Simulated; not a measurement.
# CdSe (P6_3mc): Cd_i (6-fold void), q = +1, part 2 of 2

Aim: the structure, spin and electronic states of Cd_i (6-fold void) in CdSe (P6_3mc) with charge +1. The model is a cell of 72 host atoms with 1 Cd put in.

Plane-wave PAW DFT, r2SCAN and PBEsol; relaxation and single points of a defect supercell at fixed charge in a uniform background.

So far: The structure; Relaxing the atoms, r2SCAN.

## (2) Relaxing the atoms, r2SCAN (continued)

Level of this step: plane-wave PAW DFT, r2SCAN; relaxation of all atoms of a defect supercell at fixed charge in a uniform background; PAW set soft_1.

Relaxation path:

```csv
step,energy less that of the first step (eV),largest force component (eV/Å)
1,0.0000,2.7247
2,-1.9943,0.7481
3,-2.3429,0.5652
4,-2.5067,0.4686
5,-2.6330,0.3883
6,-2.7340,0.2422
7,-2.7897,0.0832
8,-2.7949,0.0496
9,-2.7978,0.0130
```

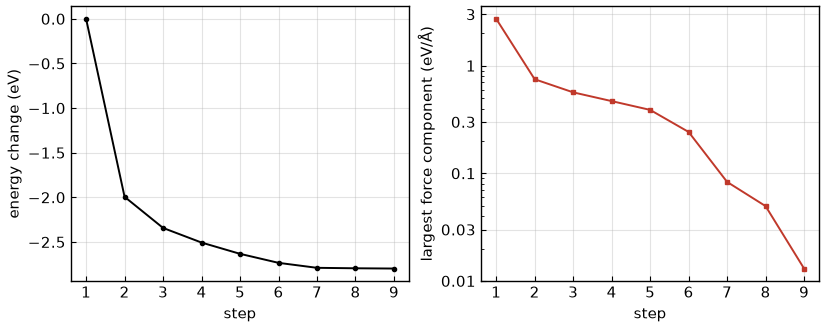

Energy and largest force along the relaxation.

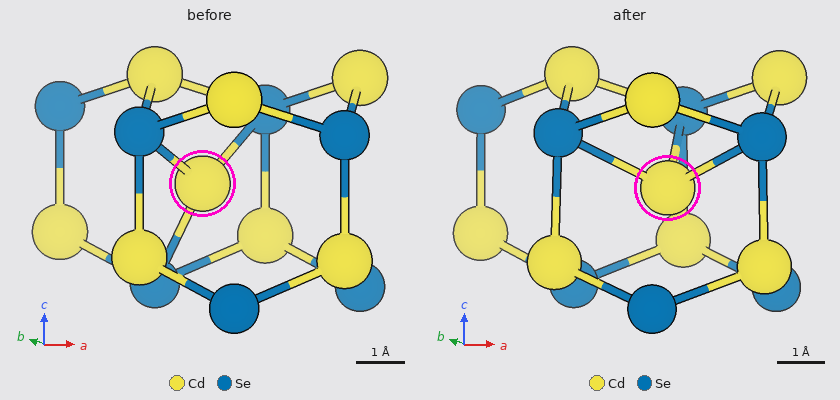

Before and after: the atoms that start within 5 Å of the centre. Cd73, which moves most, is ringed if it is among them.

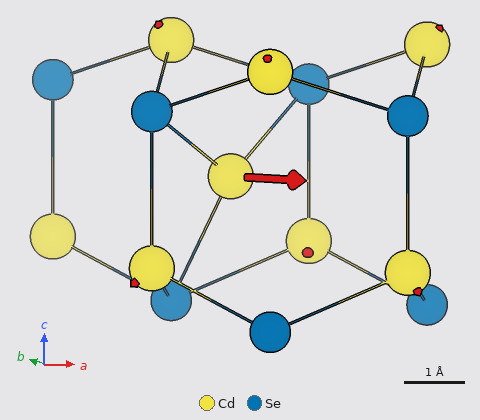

Displacements in the relaxation from the typed sites near the centre, scaled, the mean shift taken out; the longest in the cell stands for 1.23 Å.

The atoms that moved most (Å, from the sites as typed, ahead of the random displacement, the mean shift of all atoms taken out):

```
atom      dx      dy      dz  length
Cd73   1.064  -0.610   0.042   1.227
Cd41  -0.023   0.126  -0.102   0.163
 Cd9  -0.116  -0.041  -0.100   0.159
Cd33   0.070  -0.045  -0.114   0.142
Cd18  -0.079   0.047   0.082   0.123
Cd10  -0.004  -0.070   0.075   0.103
Cd42   0.057   0.038   0.076   0.102
Cd26  -0.002   0.082   0.045   0.094
```

The largest force component ends at 0.0130 eV/Å, within the tolerance of 0.02 eV/Å. The energy fell by 2.80 eV, counted from the randomly displaced start.

Neighbours of Cd73 at the end:

```
atom  distance (Å)
Se35         2.856
Se43         2.856
Se11         2.857
Cd33         3.001
Cd41         3.006
 Cd9         3.007
Se48         3.390
Se24         3.395
Se16         3.400
Cd42         3.419
Cd18         3.423
Cd10         3.424
```

## (3) Single point

The relaxed structure is kept and the sampling changed to a 2×2×2 shifted mesh. This run also reports how far each state near the gap is spread, and the spin density at the nuclei.

The sampling is now a 2×2×2 shifted mesh.

The input, qp1_M1.point/input.yaml:

```yaml
crystal:
  checkpoint: "../qp1_M1.relax.run"
  host: checkpoint
total_charge: 1
basis:
  ecutwfc: 500
  xc_grid: 2
hamiltonian:
  xc: r2scan
  pseudopotentials: { kind: paw, paw: { folder: soft_1 } }
kpoints:
  mp_grid: { grid: [2, 2, 2], shift: [0.5, 0.5, 0.5] }
magnetization:
  spin_polarized: true
  initial_magnetization: 1
  spin_locking: { lock_magnetization: hard }
scf:
  occupations: { method: fermi_dirac, width: 0.01 }
  max_iter: 60
output:
  forces: true
  eigenvalues: true
  charged_corrections:
    epsilon: [8.02, 8.02, 8.09]
    static_epsilon: [11.43, 11.43, 12.09]
    defect_position: [0.278183, 0.721817, 0.094]
  eigenstates: { localisation: true }
  populations: true
  efg: {}
checkpoint:
  read: "../qp1_M1.relax.run"
  write: "../qp1_M1.point.run"
  compress: false
  write_wavefunctions: false
  write_every: 100000
```

Run with:

```console
$ dft run input.yaml --threads 6 --pin off --max-ram 37683MiB --backend cuda --events-out ev --progress --plain --runs-dir out
```

Numbers of over 12 decimals in the logs are rounded to 6 here.

Output:

```text
[...]
crystal.checkpoint: the structure is that of <dir>, a `relax` run, at its step 9: its result, under r2scan at a charge of 1 e; 73 atoms read, 0 with a starting moment; crystal.structure_sha256 for this input is
Cd: output.efg is read without spin–orbit coupling, which moves field gradients at and beside such atoms by some per cent and up to a factor of two; PAW files take it under magnetization.noncollinear and magnetization.spin_orbit
[...]
concurrent solve slots: 4 of 6 are kept, ahead of what memory takes: no pass of the eigensolver takes more rounds on 4
[...]
GPU FFT provider: cuFFT
GPU libraries: cuBLAS 13.8.2, cuFFT 12.4.0, cuSOLVER 12.3.4
Crystal: 73 atoms, lattice volume = 2079.577 Å³
Basis set: ecut = 500 eV, 52785 PW (Γ), exchange–correlation on 192×192×216 points (8 copies of the dense FFT grid, shifted against one another)
Bands: 790, of which v1, the nominal top of the filled ones, is band 658 counted from 1 (657 counted from 0)
Symmetry: 1 space group operations
[...]
k-points: 4 of 8 (time reversal used)
[...]
Stability of the state it starts from, as read at its close in the collinear treatment: not read, because the mixer in use, unlike msr1, does not test its closes by its own steps (another_mixer); its run was given moments
Starting moments: Σ|m| = 1 μB on 73 of 73 sites; this step starts from the density that it was given
[...]
GPU buffer pool allocated for 995328 grid points (all kernels)
[...]
SCF iter  10: F=-503199.493551 eV  HF=-503199.493551 eV  |F-HF|=4.69e-8  |Δ(HF+E_count)|=   6.16e-8  Δρ=8.29e-7 (↑8.29e-7 ↓7.77e-7)  dr2=4.34e-8  dr2_τ=2.34e-10  dr2_m=8.74e-10  M=1.000 μB ∫|m|=1.132 μB  ethr=7.60e-12  ⟨swp⟩=4.0  Hψ=20576  notcnv=0
SCF 1 converged in 10 iterations: F = -503199.493551 eV  dr2 = 4.34e-8
[...]
this state was not tested for a lower state beside it, because the mixer in use, unlike msr1, does not test its closes by its own steps (another_mixer; see scf.mixing.algorithm and scf.lower_state_search)
SCF converged after 10 iterations
Magnetization: 1.0000 μB (658.0000 up, 657.0000 down)
Absolute magnetization: 1.1376 μB (∫|ρ↑−ρ↓|, with the PAW one-centre terms)
[...]
Per-site moments (μB) at R_I (Å): [(0.00271332, 1.090455), (0.000211244, 1.093024), (0.000542009, 1.083716), [... 70 left out ...]
Free energy (F): -503199.493551 eV
[...]
Internal energy: -503199.493551 eV  (E = F + TS)
E sigma→0 (E₀):  -503199.493551 eV
Fermi energy:    8.264911 (↑ 8.509656, ↓ 7.532116) eV
[...]
--- Forces (eV/Å), atoms counted from 1 ---
  atom   1  Cd     0.01086701    -0.02056289     0.01316001
  atom   2  Cd    -0.02049763     0.00693971     0.01987758
  [... 6 atoms left out ...]
  atom   9  Cd    -0.01599498    -0.02031329     0.00799571
  [... 1 atom left out ...]
  atom  11  Se     0.07754328     0.02142794    -0.05571272
  [... 4 atoms left out ...]
  atom  16  Se    -0.00431085     0.04015608     0.02073265
  [... 1 atom left out ...]
  atom  18  Cd    -0.01382504     0.00700120     0.00723595
  [... 5 atoms left out ...]
  atom  24  Se     0.01561774    -0.01158233     0.00371651
  [... 10 atoms left out ...]
  atom  35  Se    -0.03389915     0.02392838    -0.04462018
  [... 5 atoms left out ...]
  atom  41  Cd     0.01175009     0.01986479     0.01149082
  [... 1 atom left out ...]
  atom  43  Se     0.02213121    -0.08201189    -0.06018262
  [... 4 atoms left out ...]
  atom  48  Se    -0.03609955    -0.01402804     0.01997852
  [... 24 atoms left out ...]
  atom  73  Cd    -0.00911587     0.00574690     0.02569705
  max |Σ_I F_I| component: 1.77e-3 eV/Å
--- PAW observables at the nuclei: V_zz in 10²¹ V/m², potentials from the cell's mean, atoms counted from 1 ---
  [... 16 lines on atoms farther from the defect left out ...]
  atom   9  Cd V_zz =    -6.795689   η = 0.7002   by run symmetry: allowed
            electrostatic potential = -7704.044810 V   contact ρ = 1092716.379384 e/Å³   contact ρ_s (e/Å³): all electrons -0.228821, valence -0.211765
  [... 2 lines on atoms farther from the defect left out ...]
  atom  11  Se V_zz =    +6.720332   η = 0.0594   by run symmetry: allowed
[...]
atom  16  Se V_zz =    -2.896002   η = 0.0675   by run symmetry: allowed
[...]
atom  18  Cd V_zz =    -4.480610   η = 0.6099   by run symmetry: allowed
[...]
atom  24  Se V_zz =    -2.908365   η = 0.0093   by run symmetry: allowed
[...]
atom  35  Se V_zz =    +6.757746   η = 0.0427   by run symmetry: allowed
[...]
atom  41  Cd V_zz =    -6.907514   η = 0.6929   by run symmetry: allowed
[...]
atom  43  Se V_zz =    +6.726848   η = 0.0586   by run symmetry: allowed
[...]
atom  48  Se V_zz =    -2.922531   η = 0.0498   by run symmetry: allowed
[...]
atom  73  Cd V_zz =    +2.471261   η = 0.0166   by run symmetry: allowed
[...]
F Makov-Payne    = n/a  (the rows are of the electrons' constant alone; dft place-levels tells what screens the charge)
[...]
--- Band table (eV; the first three rows and the last of 8) ---
[...]
[... further k-points left out ...]
--- Löwdin populations: 73 sites ---
  site symbol       q [e]    m [muB]
     0     Cd     18.7326     0.0043
     1     Cd     18.7309     0.0004
  [... 6 atoms left out ...]
     8     Cd     18.7594     0.0019
  [... 1 atom left out ...]
    10     Se     17.0890     0.0547
  [... 4 atoms left out ...]
    15     Se     17.0753     0.0340
  [... 1 atom left out ...]
    17     Cd     18.7466    -0.0004
  [... 5 atoms left out ...]
    23     Se     17.0753     0.0343
  [... 10 atoms left out ...]
    34     Se     17.0874     0.0551
  [... 5 atoms left out ...]
    40     Cd     18.7594     0.0018
  [... 1 atom left out ...]
    42     Se     17.0890     0.0548
  [... 4 atoms left out ...]
    47     Se     17.0755     0.0343
  [... 24 atoms left out ...]
    72     Cd     19.1561     0.4215
  spilling = 0.004946 (of n_electrons = 1315.000000)
```

Elapsed: 73 s, on 1 × NVIDIA H100 80GB HBM3 with 6 threads of AMD EPYC 7R13 (Zen 3), shared host; peak memory 8.8 GiB.

Under r2SCAN at a 2×2×2 shifted mesh the largest force component on this structure is 0.08 eV/Å.

From eigenstates.tsv, first k-point; energies on the run's zero. The participation number counts the atoms that a state is spread over, of 73; bands count from 0.

| spin | band | energy (eV) | occupation | participation | largest share on | share |
| --- | --- | --- | --- | --- | --- | --- |
| down | 651 | 6.372 | 1.00 | 44.9 | Se51 | 0.04 |
| down | 652 | 6.399 | 1.00 | 43.2 | Se23 | 0.05 |
| down | 653 | 6.415 | 1.00 | 47.4 | Se39 | 0.04 |
| down | 654 | 6.426 | 1.00 | 45.7 | Se63 | 0.04 |
| down | 655 | 6.568 | 1.00 | 48.9 | Se56 | 0.03 |
| down | 656 | 6.619 | 1.00 | 46.0 | Se55 | 0.04 |
| down | 657 | 8.574 | 0.00 | 9.4 | Cd73 | 0.29 |
| down | 658 | 9.231 | 0.00 | 65.4 | Cd73 | 0.05 |
| down | 659 | 9.667 | 0.00 | 57.9 | Cd34 | 0.04 |
| down | 660 | 9.731 | 0.00 | 60.0 | Cd33 | 0.04 |
| down | 661 | 9.938 | 0.00 | 54.5 | Cd18 | 0.04 |
| up | 652 | 6.393 | 1.00 | 43.1 | Se23 | 0.05 |
| up | 653 | 6.407 | 1.00 | 46.7 | Se39 | 0.05 |
| up | 654 | 6.420 | 1.00 | 45.3 | Se63 | 0.04 |
| up | 655 | 6.561 | 1.00 | 48.4 | Se56 | 0.03 |
| up | 656 | 6.613 | 1.00 | 45.4 | Se55 | 0.04 |
| up | 657 | 8.203 | 1.00 | 8.2 | Cd73 | 0.31 |
| up | 658 | 9.195 | 0.00 | 70.2 | Cd73 | 0.03 |
| up | 659 | 9.634 | 0.00 | 53.3 | Cd34 | 0.05 |
| up | 660 | 9.711 | 0.00 | 59.4 | Cd33 | 0.04 |
| up | 661 | 9.905 | 0.00 | 50.8 | Cd18 | 0.04 |
| up | 662 | 10.001 | 0.00 | 46.6 | Cd9 | 0.06 |

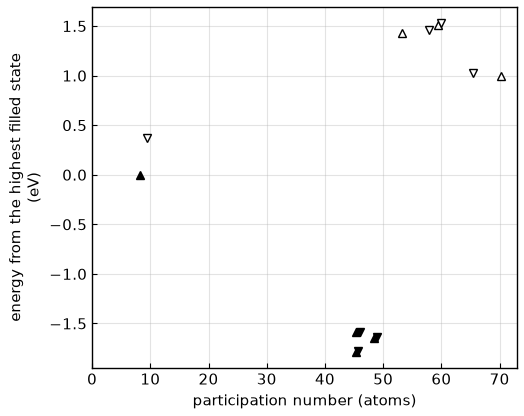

States next to the filling edge at the first k-point: energy against spread. Filled marks are occupied, open marks empty; triangles up and down are the spins.

Under r2SCAN at the first k-point of a 2×2×2 shifted mesh, the highest filled state is spin up, spread over 8 of 73 atoms, and the lowest empty one, 0.37 eV above it, is spin down, spread over 9 of 73 atoms.

Valence electrons by atom (Löwdin), nearest atoms first, with the excess over far atoms of the same element, which can also hold differences between inequivalent host sites (the log counts sites from 0):

| atom | distance from the centre (Å) | electrons | excess |
| --- | --- | --- | --- |
| Cd73 | 1.22 | 19.156 | 0.425 |
| Se24 | 2.58 | 17.075 | -0.004 |
| Se43 | 2.58 | 17.089 | 0.009 |
| Se11 | 2.59 | 17.089 | 0.009 |
| Cd18 | 2.67 | 18.747 | 0.015 |
| Cd41 | 2.68 | 18.759 | 0.028 |
| Cd9 | 2.68 | 18.759 | 0.028 |
| Se48 | 3.98 | 17.076 | -0.004 |

The largest moments in the atoms' spheres: Cd73 0.20, Se35 0.04, Se11 0.04, Se43 0.04, Se24 0.03, Se48 0.03 μB.

Contact couplings A = (2/3) μ0 ge μB gN μN ρs / (2S h), for each element's most abundant magnetic isotope:

```
atom  isotope  distance from the centre (Å)  contact spin density (e/Å³)  A (MHz)
Cd73    111Cd                          1.22                         49.8  -7032.9
Cd34    111Cd                          6.70                         2.51   -353.9
Cd58    111Cd                          5.12                         2.46   -346.6
Cd26    111Cd                          5.12                         2.44   -344.4
Se35     77Se                          4.00                         2.21    280.3
Se11     77Se                          2.59                         2.17    275.6
Se43     77Se                          2.58                         2.16    274.1
Se48     77Se                          3.98                         1.55    196.8
Se24     77Se                          2.58                         1.54    195.6
Se16     77Se                          3.99                         1.53    194.4
```

## (4) Single point, PBEsol

PBEsol on the same structure is run to see how far the result rests on the functional, though not on the errors that semilocal functionals share; the sampling changes too, to one point at (¼, ¼, ¼), so differences hold both changes.

The sampling is now one point at (¼, ¼, ¼).

The input, qp1_M1.pbesol/input.yaml:

```yaml
crystal:
  checkpoint: "../qp1_M1.relax.run"
  host: checkpoint
total_charge: 1
basis:
  ecutwfc: 420
  xc_grid: 2
hamiltonian:
  xc: pbesol
  pseudopotentials: { kind: paw, paw: { folder: soft_1 }, xc_functional: pbe }
kpoints:
  mp_grid: { grid: [1, 1, 1], shift: [0.25, 0.25, 0.25] }
magnetization:
  spin_polarized: true
  initial_magnetization: 1
  spin_locking: { lock_magnetization: hard }
scf:
  occupations: { method: fermi_dirac, width: 0.01 }
  max_iter: 60
output:
  forces: true
  eigenvalues: true
  charged_corrections:
    epsilon: [8.02, 8.02, 8.09]
    static_epsilon: [11.43, 11.43, 12.09]
    defect_position: [0.278183, 0.721817, 0.094]
checkpoint:
  write: "../qp1_M1.pbesol.run"
  compress: false
  write_wavefunctions: false
  write_every: 100000
```

Output:

```text
[...]
GPU FFT provider: cuFFT
GPU libraries: cuBLAS 13.8.2, cuFFT 12.4.0, cuSOLVER 12.3.4
Crystal: 73 atoms, lattice volume = 2079.577 Å³
Basis set: ecut = 420 eV, 40691 PW (Γ), exchange–correlation on 180×180×192 points (8 copies of the dense FFT grid, shifted against one another)
Bands: 790, of which v1, the nominal top of the filled ones, is band 658 counted from 1 (657 counted from 0)
Symmetry: 1 space group operations
[...]
k-points: 1
[...]
Starting moments: Σ|m| = 1 μB on 1 of 73 sites
[...]
GPU buffer pool allocated for 777600 grid points (all kernels)
[...]
SCF iter   1: F=—  HF=-498154.581714 eV  |F-HF|=—  |Δ(HF+E_count)|=         —  Δρ=2.68e-2 (↑2.51e-2 ↓2.68e-2)  dr2=5.96e1  dr2_m=7.86e-1  M=1.000 μB ∫|m|=1.012 μB  β_m=0.30  ethr=3.10e-3  ⟨swp⟩=6.0  Hψ=5530  notcnv=0
[...]
--- Forces (eV/Å), atoms counted from 1 ---
  atom   1  Cd     0.00113953     0.00512908    -0.00233580
  atom   2  Cd    -0.00185929    -0.00387441    -0.00027535
  [... 6 atoms left out ...]
  atom   9  Cd     0.02668317     0.02896090     0.02549099
  [... 1 atom left out ...]
  atom  11  Se     0.04578714     0.02484431    -0.01440547
  [... 4 atoms left out ...]
  atom  16  Se     0.00986282     0.01158645     0.01227018
  [... 1 atom left out ...]
  atom  18  Cd     0.02635812    -0.01382610    -0.03068790
  [... 5 atoms left out ...]
  atom  24  Se     0.02644610    -0.01344520     0.01497447
  [... 10 atoms left out ...]
  atom  35  Se    -0.05665333     0.03042133    -0.02370807
  [... 5 atoms left out ...]
  atom  41  Cd    -0.01277444    -0.03656214     0.02452573
  [... 1 atom left out ...]
  atom  43  Se    -0.00084024    -0.04970663    -0.01231683
  [... 4 atoms left out ...]
  atom  48  Se    -0.00836935    -0.01703263     0.01261624
  [... 24 atoms left out ...]
  atom  73  Cd    -0.00038850     0.00022308    -0.01518337
  max |Σ_I F_I| component: 2.06e-4 eV/Å
[...]
--- Band table (eV) ---
[...]
[key lines of the parts left out:]
SCF converged after 11 iterations
Magnetization: 1.0000 μB (658.0000 up, 657.0000 down)
Free energy (F): -498133.018036 eV
Fermi energy:    8.215841 (↑ 8.496954, ↓ 7.533165) eV
```

Run time: 5 s. Hardware: 1 × NVIDIA H100 80GB HBM3 with 6 threads; peak memory 1.7 GiB; 8.6 s of CPU time.

Under PBEsol at one point at (¼, ¼, ¼) the largest force component on this structure is 0.06 eV/Å. Filled and empty levels lie 0.17 eV apart, against 0.39 eV under r2SCAN at the same k-points.

The largest moments in the atoms' spheres: Cd73 0.19, Se43 0.05, Se11 0.05, Se35 0.04, Se16 0.03, Se48 0.03 μB.

From the caveats of place-levels on the r2SCAN run of this state at a 2×2×2 shifted mesh, each cut to its opening words:

- charge +1 (1 μB): it parts from the run at its places by a charge that spreads by about 2.3 Å along one vector (2 Å or more is wide), by the spins about the atoms, where the [...]
- charge +1 (1 μB): flagged: stability check not made

## (5) Summary of results

```json
{
 "charge": "+1",
 "total moment": "1.00 μB, locked in the input",
 "energy gained in the first finished relaxation of this state as set up": "2.80 eV, from the start as set up",
 "largest displacement from the places given at the start (r2SCAN)": "1.23 Å",
 "neighbours of Cd73 (r2SCAN)": "Se 2.86, Se 2.86, Se 2.86, Cd 3.00, Cd 3.01, Cd 3.01 Å",
 "highest filled state at the first k-point": "spin up, spread over 8 of 73 atoms",
 "lowest empty state at the first k-point": "0.37 eV above it, spin down, spread over 9 of 73 atoms",
 "largest contact hyperfine coupling": "-7033 MHz (111Cd, Cd73)"
}
```

What this shows: At charge +1 the cell relaxes by 2.80 eV from its start (a figure that depends in part on that start) in its first finished relaxation; after the last one (r2SCAN) atoms stand up to 1.23 Å from the places given at the start; at the first k-point the highest filled state is spread over 8 of 73 atoms and the lowest empty one lies 0.37 eV above it. place-levels (r2SCAN) holds charge +1 at 1 μB, and puts (+2/+1) at 1.14 eV and (+1/0) at 1.32 eV (with band filling) (no change of the lowest state) above the valence top, with a gap of 1.10 eV. The energy fell by 2.798 eV from the randomly displaced start; against the sites as typed, Cd73 ends farthest off, by 1.23 Å, once the mean shift is taken out. Cd73 ends 1.22 Å from where it was put, so the defect's name tells the start alone. Against a neutral run at the same places, place-levels reads the difference in charge as wide (2.31 Å where it is widest against the cell, wide from 1.95 Å); the carrier so read can be that of either run. Limits: r2SCAN makes the gap too small and tends to spread out bound carriers; spin–orbit coupling, which can matter with heavy atoms, is left out.

[Logs are printed without paths, hosts, clocks, repeated set-up lines and the standing remarks that a program may print on its own settings, such as how far it seeks lower states.]

[Hosts, paths, dates, database ids (printed as entryN), source tags and the programs' standing remarks are cut or masked in the printed files.]

[A defect's name tells the site on which it was built; relaxed atoms can leave that site.]

[For some hosts the program warned that the k-mesh of the response run may be too coarse for force constants and the static dielectric constant; such warnings are not shown here.]
